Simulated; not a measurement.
# BaTiO3 (R3m): the volume at zero pressure, part 3 of 4

Where does the pressure of BaTiO3 (R3m) vanish?

DFT r²SCAN, scalar-relativistic, plane waves, PAW.

## (4) Volume adjusted, run 3

The input, input.yaml:

```yaml
crystal:
  lattice:
    - [2.8444486423, 1.6422431893, 2.3394485772]
    - [-2.8444486423, 1.6422431893, 2.3394485772]
    - [0.0, -3.2844863787, 2.3394485772]
  atoms:
    - { symbol: Ba, position: [-0.0047934281, -0.0047934281, -0.0047934281] }
    - { symbol: Ti, position: [0.4804398909, 0.4804398909, 0.4804398909] }
    - { symbol: O, position: [0.5105683721, 0.5105683721, 0.022416793] }
    - { symbol: O, position: [0.022416793, 0.5105683721, 0.5105683721] }
    - { symbol: O, position: [0.5105683721, 0.022416793, 0.5105683721] }
basis:
  ecutwfc: 500
  ecutrho_ratio: 4
kpoints:
  mp_grid: { grid: [6, 6, 6] }
hamiltonian:
  xc: r2scan
scf:
  occupations: { method: gaussian, width: 0.05 }
output:
  forces: true
  stress: true
  eigenvalues: true
relax:
  f_tol: 0.01
  max_steps: 40
  cell: { stress_tol: 0.1, fix: [volume] }
```

Run with:

```
$ dft run input.yaml --threads 2 --pin off --max-ram 5120MiB --backend cpu --events-out ev --progress --plain --runs-dir out
```

Log:

```text
Warning: RAYON_NUM_THREADS=2 ignored (pool sized by the plan → 2); use --threads N
Engine: dft, aarch64-unknown-linux-gnu
Pseudopotentials: kind: paw
Pseudopotential: Ba, paw, valence charge 10, recommended cutoff 500 eV (meta_gga), Ba.paw
Pseudopotential: Ti, paw, valence charge 12, recommended cutoff 500 eV (meta_gga), Ti.paw
Pseudopotential: O, paw, valence charge 6, recommended cutoff 500 eV (meta_gga), O.paw
Functional definition: r2SCAN
  parameter k0 = 0.174
  parameter k1 = 0.065
  parameter a1 = 4.9479
  exchange = r2scan_x(k0 = k0, k1 = k1, a1 = a1)
  correlation = r2scan_c
Crystal: 5 atoms, lattice volume = 65.569 Å³
Basis set: ecut = 500 eV, 1689 PW (Γ), exchange–correlation on 120×120×120 points (64 copies of the dense FFT grid, shifted against one another)
Bands: 25, of which v1, the nominal top of the filled ones, is band 20 counted from 1 (19 counted from 0)
Symmetry: 6 space group operations
Space group: R3m (ITA 160), of the structure as read, at distance tolerance 4.0e-5 Å
k-points: 32 of 216 (time reversal used)
Non-local potential: Ba, projectors of the file, l = 0: 3, l = 1: 2, l = 2: 2, l = 3: 2
Non-local potential: Ti, projectors of the file, l = 0: 3, l = 1: 2, l = 2: 3, l = 3: 1
Non-local potential: O, projectors of the file, l = 0: 2, l = 1: 2, l = 2: 1
PAW form: soft (Blöchl's): semilocal exchange-correlation on the pseudo side does not see the compensation charge
PAW frozen core: Ba, regenerated for the run's functional (the file was generated under x = pbe(κ = 0.804, μ = 0.2195149727645171), c = pbe(β = 0.06672455060314922))
PAW frozen core: Ti, regenerated for the run's functional (the file was generated under x = pbe(κ = 0.804, μ = 0.2195149727645171), c = pbe(β = 0.06672455060314922))
PAW frozen core: O, regenerated for the run's functional (the file was generated under x = pbe(κ = 0.804, μ = 0.2195149727645171), c = pbe(β = 0.06672455060314922))
PAW one-centre angular grid: Ba, 302 points (default); XC on 160 Gauss nodes
PAW one-centre angular grid: Ti, 590 points (default); XC on 160 Gauss nodes
PAW one-centre angular grid: O, 302 points (default); XC on 160 Gauss nodes
Initial density: superposition of atomic densities (neutral atoms: chi_scale 0, normalization atom), corrected by the library's trained network
Initial wavefunctions: pseudopotential atomic-orbital guess
Functional: x = r2scan, c = r2scan; τ floored in thin density (d = 2e-4 eV/Å³)
SCF iter   1: F=—  HF=-10183.736368 eV  |F-HF|=—  |Δ(HF+E_count)|=         —  Δρ=2.06e-2  dr2=3.51e-1  dr2_τ=2.47e-1  ethr=1.77e-3  ⟨swp⟩=6.2  Hψ=4031  notcnv=0
preconditioner: auto → Resta (q_TF=auto, 2.513 Å⁻¹)  ε∞=4.8  [insulator: Δε(μ)=3.514 eV  Ē_g=13.253 eV  σ=0.050 eV  W_gap=1.00  n_scr=18 (ndim 8)  ℏωp=25.9 eV  f_vac=0.000  D(μ)=0.00/eV (n_scr^D=0)  ε∞_Penn≈4.8]
SCF iter   2: F=—  HF=-10183.840630 eV  |F-HF|=—  |Δ(HF+E_count)|=   1.04e-1  Δρ=1.09e-2  dr2=4.84e-2  dr2_τ=1.94e-2  ethr=8.78e-4  ⟨swp⟩=3.5  Hψ=1800  notcnv=0  defer=32
SCF iter   3: F=—  HF=-10183.833969 eV  |F-HF|=—  |Δ(HF+E_count)|=   6.66e-3  Δρ=3.53e-3  dr2=5.53e-3  dr2_τ=4.18e-4  ethr=1.21e-4  ⟨swp⟩=2.0  Hψ=1184  notcnv=0  defer=32
SCF iter   4: F=—  HF=-10183.833230 eV  |F-HF|=—  |Δ(HF+E_count)|=   7.39e-4  Δρ=1.46e-3  dr2=9.72e-4  dr2_τ=1.55e-4  ethr=1.38e-5  ⟨swp⟩=2.0  Hψ=1408  notcnv=0  defer=32
SCF iter   5: F=—  HF=-10183.833096 eV  |F-HF|=—  |Δ(HF+E_count)|=   1.34e-4  Δρ=3.23e-4  dr2=5.10e-5  dr2_τ=4.31e-6  ethr=2.43e-6  ⟨swp⟩=2.8  Hψ=1246  notcnv=0  defer=32
SCF iter   6: F=—  HF=-10183.833095 eV  |F-HF|=—  |Δ(HF+E_count)|=   7.50e-7  Δρ=8.38e-5  dr2=5.50e-6  dr2_τ=3.23e-7  ethr=1.28e-7  ⟨swp⟩=2.2  Hψ=1160  notcnv=0  defer=32
SCF iter   7: F=-10183.833095 eV  HF=-10183.833095 eV  |F-HF|=1.77e-8  |Δ(HF+E_count)|=   5.69e-7  Δρ=7.04e-6  dr2=1.80e-8  dr2_τ=5.63e-9  ethr=2.50e-10  ⟨swp⟩=8.8  Hψ=4294  notcnv=0
SCF 1 converged in 7 iterations: F = -10183.833095 eV  dr2 = 1.80e-8
relax step   1: F+E_penalty+E_count = -10183.83309453 eV  Δ(F+E_penalty+E_count) = +0.000e0 eV  max|allowed force component| = 2.179e-1 eV/Å  Δτ_max = 0.0000 Å  P = +0.291 GPa  Ω = 65.569 Å³  fix = [volume]  reactions: volume +0.291 GPa  (7 SCF iters, dr2 threshold 1.00e-7 eV, accepted)
[... 10 lines left out ...]
relax step   2: F+E_penalty+E_count = -10183.83393274 eV  Δ(F+E_penalty+E_count) = -8.382e-4 eV  max|allowed force component| = 2.394e-1 eV/Å  Δτ_max = 0.0107 Å  P = +0.028 GPa  Ω = 65.569 Å³  energy of the carried Pulay correction = -4.747e-18 eV  fix = [volume]  reactions: volume +0.028 GPa  (5 SCF iters, dr2 threshold 5.00e-7 eV, accepted)
[... 8 lines left out ...]
relax step   3: F+E_penalty+E_count = -10183.83522935 eV  Δ(F+E_penalty+E_count) = -1.297e-3 eV  max|allowed force component| = 1.653e-1 eV/Å  Δτ_max = 0.0046 Å  P = -0.191 GPa  Ω = 65.569 Å³  energy of the carried Pulay correction = +9.494e-18 eV  fix = [volume]  reactions: volume -0.191 GPa  (5 SCF iters, dr2 threshold 5.00e-7 eV, accepted)
[... 9 lines left out ...]
relax step   4: F+E_penalty+E_count = -10183.83648529 eV  Δ(F+E_penalty+E_count) = -1.256e-3 eV  max|allowed force component| = 2.005e-2 eV/Å  Δτ_max = 0.0103 Å  P = -0.663 GPa  Ω = 65.569 Å³  energy of the carried Pulay correction = +2.687e-15 eV  fix = [volume]  reactions: volume -0.663 GPa  (6 SCF iters, dr2 threshold 5.00e-7 eV, accepted)
[... 8 lines left out ...]
relax step   5: F+E_penalty+E_count = -10183.83653618 eV  Δ(F+E_penalty+E_count) = -5.089e-5 eV  max|allowed force component| = 3.322e-3 eV/Å  Δτ_max = 0.0016 Å  P = -0.728 GPa  Ω = 65.569 Å³  energy of the carried Pulay correction = +5.602e-16 eV  fix = [volume]  reactions: volume -0.728 GPa  (5 SCF iters, dr2 threshold 2.51e-8 eV, accepted)
[... 8 lines left out ...]
relax step   6: F+E_penalty+E_count = -10183.83653655 eV  Δ(F+E_penalty+E_count) = -3.685e-7 eV  max|allowed force component| = 3.288e-3 eV/Å  Δτ_max = 0.0000 Å  P = -0.730 GPa  Ω = 65.569 Å³  fix = [volume]  reactions: volume -0.730 GPa  stress off target by 3.83e-2 GPa on what of the cell is left free  SCF on the basis re-selected at this cell (its energy is not comparable with the rows above)  (4 SCF iters)
basis re-selected at this cell: Δ(F+E_penalty+E_count) = -3.685e-7 eV, ΔP = -0.002 GPa vs the last step (what re-selecting the basis moved, of the pressure what is left beyond the Pulay correction that the steps carried, after the strain that the cell walked since its last selection, with what the two solves' SCF thresholds leave and, on support functions, any second-order correction that the steps lacked; it is no measure of the basis error at this ecutwfc). This SCF's stress stands 3.83e-2 GPa from its target on what of the cell is left free (relax.cell.stress_tol is 1.00e-1 GPa) and its largest allowed force component is 3.29e-3 eV/Å (relax.f_tol is 1.00e-2 eV/Å): within both
SCF converged after 4 iterations
Free energy (F): -10183.836537 eV
Harris-Foulkes:  -10183.836537 eV  (|F-HF|=1.82e-12)
Internal energy: -10183.836537 eV  (E = F + TS)
E sigma→0 (E₀):  -10183.836537 eV
Fermi energy:    11.062896 eV
--- Per-component energies (eV) ---
  E_band       = -185.445429
  E_kinetic    = 973.654321
  E_local      = -2150.376307  (includes V_loc(G=0)·N_el)
  E_nonlocal   = 199.855086
  E_hartree    = 839.998577
  E_xc         = -475.081578
  E_vxc        = -604.071514  (∫ρ·V_xc dr)
  E_paw        = -6785.273004  (= ΣΔE_a)
  E_vpaw       = -321.394394  (= ΣTr[D̂ρ^β])
  E_aug_tail   = 0.003202  (compensation charges beyond the density's cutoff)
  E_vtau       = 36.886990  (kinetic-family band-sum trace: ∫τ·v_τ [+ j·A + Jᵃ·Aᵃ] dr)
  E_ewald      = -2786.337970
  E_core_change = -0.278864  (= ΣΔE_core)
  E_smearing   = -0.000000  (= −TS)
  E_closure    = 0.000000  (closes the sum)
  Σ components = -10183.836537   (vs F -10183.836537, Δ=0.00e0)
--- Forces (eV/Å), atoms counted from 1 ---
  atom   1  Ba    -0.00000000    -0.00000000     0.00329385
  atom   2  Ti    -0.00000000     0.00000000    -0.00059873
  atom   3  O      0.00000000    -0.00242788    -0.00088857
  atom   4  O      0.00210261     0.00121394    -0.00088857
  atom   5  O     -0.00210261     0.00121394    -0.00088857
  max |Σ_I F_I| component: 2.94e-5 eV/Å
--- Stress (GPa, compression-positive) ---
       -0.710472       0.000000      -0.000000
        0.000000      -0.710472       0.000000
       -0.000000       0.000000      -0.767910
  P = ⅓ Tr σ = -0.7296 GPa (-7.296 kbar)
--- Band table (eV; the first three rows and the last of 32) ---
  k-point 0: bands = ["-48.8748", "-24.0693", "-24.0693", "-24.0661", "-15.7325", "-8.0855", "-7.4606", "-7.4606", "-0.5002", "-0.5000", "-0.5000", "7.3845", "7.3845", "7.3893", "8.2413", "8.2413", "8.5379", "9.0309", "9.1585", "9.1585", "12.5180", "12.5180", "12.6804", "14.4959", "14.4959"]
  k-point 1: bands = ["-48.8746", "-24.0814", "-24.0688", "-24.0664", "-15.7038", "-8.1004", "-7.4534", "-7.4346", "-0.4633", "-0.4617", "-0.4121", "6.9395", "7.3179", "7.3342", "8.0059", "8.0257", "8.3845", "8.6495", "9.0512", "9.1049", "12.5508", "12.8426", "12.8719", "14.4922", "15.1018"]
  k-point 2: bands = ["-48.8742", "-24.1071", "-24.0679", "-24.0656", "-15.6453", "-8.2050", "-7.4389", "-7.2940", "-0.3874", "-0.3813", "-0.2385", "6.1198", "7.1126", "7.1304", "7.7033", "7.7114", "8.0909", "8.2093", "8.7774", "8.8476", "12.6261", "13.4199", "13.5472", "14.4763", "15.8604"]
  k-point 31: bands = ["-48.8723", "-24.1156", "-24.1156", "-24.1119", "-15.4787", "-7.2741", "-7.2557", "-7.2557", "-1.1637", "-1.1637", "-1.1523", "5.3212", "5.9758", "5.9758", "7.2586", "7.2586", "7.3112", "9.5840", "9.5840", "9.6084", "14.2627", "14.4529", "14.4529", "16.8235", "16.8235"]
--- Relaxed structure (5 steps of the walk, 5 accepted, 1 SCFs on fresh bases) ---
  F+E_penalty+E_count = -10183.83653655 eV   max|allowed force component| = 3.288e-3 eV/Å   (the final SCF, on the basis selected at the relaxed cell)
  cell:  # Å, volume = 65.5693 Å³
    - [2.845408687294911, 1.6427974715475613, 2.337870176893415]
    - [-2.845408687294911, 1.6427974715475613, 2.337870176893415]
    - [7.305881944923024e-34, -3.285594943145089, 2.3378701768583046]
  atoms:
    - { symbol: Ba, position: [-0.0037083465347930483, -0.0037083465347930483, -0.003708346534793049] }
    - { symbol: Ti, position: [0.4824752504138046, 0.4824752504138046, 0.4824752504138046] }
    - { symbol: O, position: [0.5100761229983508, 0.5100761229983508, 0.020280850124286987] }
    - { symbol: O, position: [0.02028085012428693, 0.5100761229983508, 0.5100761229983508] }
    - { symbol: O, position: [0.5100761229983508, 0.02028085012428693, 0.5100761229983508] }
```

It took 34 s on 2 threads of Arm Neoverse V2, shared host; peak memory 0.46 GiB.

The steps of the relaxation:

```csv
step,energy from step 1 (meV/atom),largest force component (eV/Å),pressure (GPa),volume (Å³/atom)
1,0.0,0.218,0.29,13.114
2,-0.2,0.239,0.03,13.114
3,-0.4,0.165,-0.19,13.114
4,-0.7,0.020,-0.66,13.114
5,-0.7,0.003,-0.73,13.114
6,-0.7,0.003,-0.73,13.114
```

Step 1 is the start. Step 6 repeats the geometry before it on a plane-wave basis chosen anew for the final cell, which leaves the energy as it was.

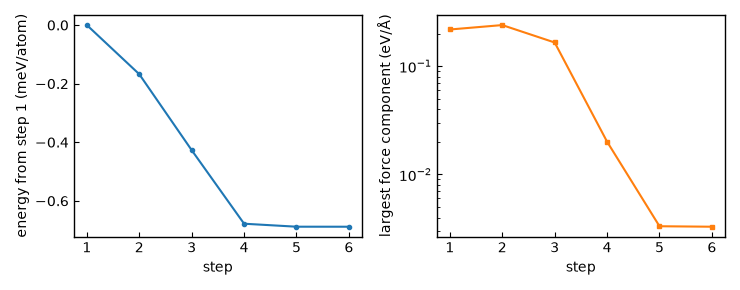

Energy (left) and largest force (right) by step.

This gives: volume 13.114 Å³/atom, pressure -0.73 GPa, gap on the mesh 2.91 eV.

[end of part 3 of 4]
